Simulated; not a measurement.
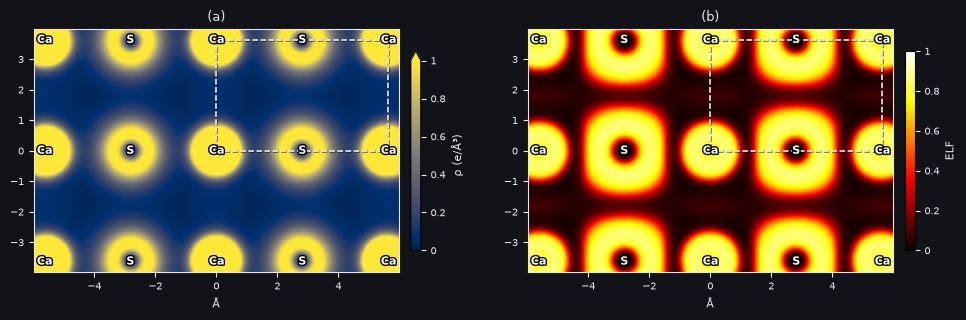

Figure. CaS. (a) valence charge density (pseudo); (b) electron localisation function on the (100) plane of the conventional cell.

Space group C2/m; changed on purpose from its base cell (engineering shear strain xz -0.0700, normal strain along z -0.1100); computed pressure about 12 GPa in this cell.

Method: DFT PBEsol, scalar-relativistic, plane waves, PAW.

The density is the valence pseudo-density of a PAW calculation; it isn't the true density close to the nuclei.

```xyz
4
Lattice="-0.1972 0.0000 5.0146 0.0000 5.6344 0.0000 -2.7186 0.0000 -2.4087" Properties=species:S:1:pos:R:3 pbc="T T T"
Ca    0.0000    0.0000    0.0000
Ca   -0.0986    2.8172    2.5073
S     0.0000    2.8172    0.0000
S    -0.0986    0.0000    2.5073
```

> Read the bonding off the picture.

The plane passes through Ca and S nuclei.
Ca–S (2.82 Å): ρ at the midpoint is about 0.2 e/Å³; the ELF peaks at about 0.85 in the valence shell of S, 0.8 Å from its nucleus, and is about 0.25 at the midpoint: a closed-shell, largely ionic contact.
Between the atoms the lowest density in this plane is 0.04 e/Å³.
The features right at Ca lie inside the PAW spheres, where the map follows smoothed inner orbitals and isn't to be read closely.

Time and hardware: the PBEsol single point behind this (2 atoms in its input) took 8.4 s of wall time on one thread of Arm Neoverse N1, with a peak memory of 0.34 GiB. Command: `dft run input.yaml --threads 1 --pin off --max-ram 2048MiB --backend cpu --events-out ev --progress --plain --runs-dir out`. The host was shared with other jobs. The program was a development build.
